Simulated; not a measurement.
Single-point calculation, with input and output: Cs$_{2}$Cl$_{2}$ (charge −1)

Cs$_{2}$Cl$_{2}$, charge −1, multiplicity 4, computed with UHF/def2-TZVPD.

The geometry comes from this level: PBE-D4/def2-TZVPD.

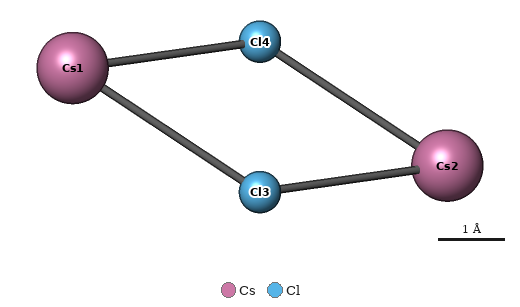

The input geometry (ball-and-stick view, seen at a tilt; atoms are numbered from 1 in the order of the input). Sticks mark near contacts. Bond lengths as drawn: Cl–Cs 3.46 Å.

Input file:
```yaml
crystal:
  periodic: [false, false, false]
  atoms:
    - {symbol: Cs, position_ang: [-2.828663, -1.268485, 0.745943]}
    - {symbol: Cs, position_ang: [2.828321, 1.270091, -0.744521]}
    - {symbol: Cl, position_ang: [0.577316, -0.723924, 0.958171]}
    - {symbol: Cl, position_ang: [-0.576965, 0.722318, -0.959593]}
basis:
  gaussian: {orbitals: def2-TZVPD, initial_orbitals: start.molden}
total_charge: -1
magnetization: {spin_polarized: true, initial_magnetization: 3}
hamiltonian: {xc: hf}
scf: {omitted_lower_state_checks: [starts]}
output: {orbitals: {seedname: orbitals}}
```

Launched with:
```bash
dft run in.yaml --threads 4 --pin off --events-out ev --progress --plain --max-ram 3916MiB
```

Log:
```
Functional definition: HF
  name "HF"
  cite "Fock, Z. Phys. 61, 126 (1930) doi:10.1007/BF01340294"
  parent pbe
  exchange = exact_x
  correlation = 0
these checks for a lower state are left out or cut short: starts
1344 factors; their error is unknown
mean field evaluation 1: about -26090.5090 eV, gradient 2.3e1 eV
mean field evaluation 2: about -26090.9935 eV, gradient 7.7e-1 eV
mean field evaluation 4: about -26091.2954 eV, gradient 2.0e-1 eV
mean field evaluation 8: about -26091.2956 eV, gradient 1.5e-5 eV
mean field -26091.29556466 eV, -958.8374266859 hartree, gradient 1.5e-5 eV, S^2 3.774535; 0 other end points of the search recorded, 0 dependent functions left out
reference -26091.29556466 eV, -958.8374266859 hartree; 28, 25 occupied and 128, 131 virtual orbitals, 1344 factors
Total energy: -26091.29556466 eV, -958.8374266859 hartree
Checks for a lower state left out: starts
```

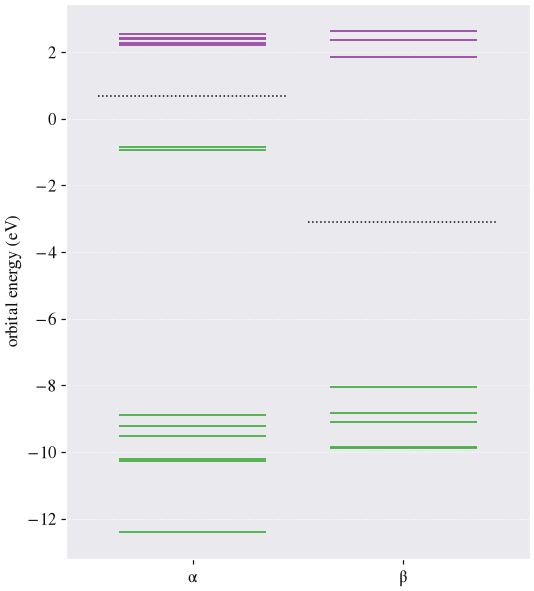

Orbital energies near the frontier for α and β spins; the dotted line parts filled from empty levels, and levels within 0.02 eV of each other stand side by side. α: highest filled −0.85 eV, lowest empty 2.21 eV, 3.06 eV apart; β: highest filled −8.05 eV, lowest empty 1.86 eV, 9.91 eV apart.

Key numbers:

| quantity | value |
| --- | --- |
| outcome | converged |
| total energy | −26091.2956 eV |
| ⟨S²⟩ | 3.775 |
| SCF solution under orbital rotations | stable |
| HOMO (either spin) | −0.85 eV |
| LUMO (either spin) | 1.86 eV |
| hardware | 4 threads of Arm Neoverse V2, 95 GiB of memory available, shared host |
| wall time | 3.9 s (CPU time 15 s) |
| peak memory | 0.65 GiB |
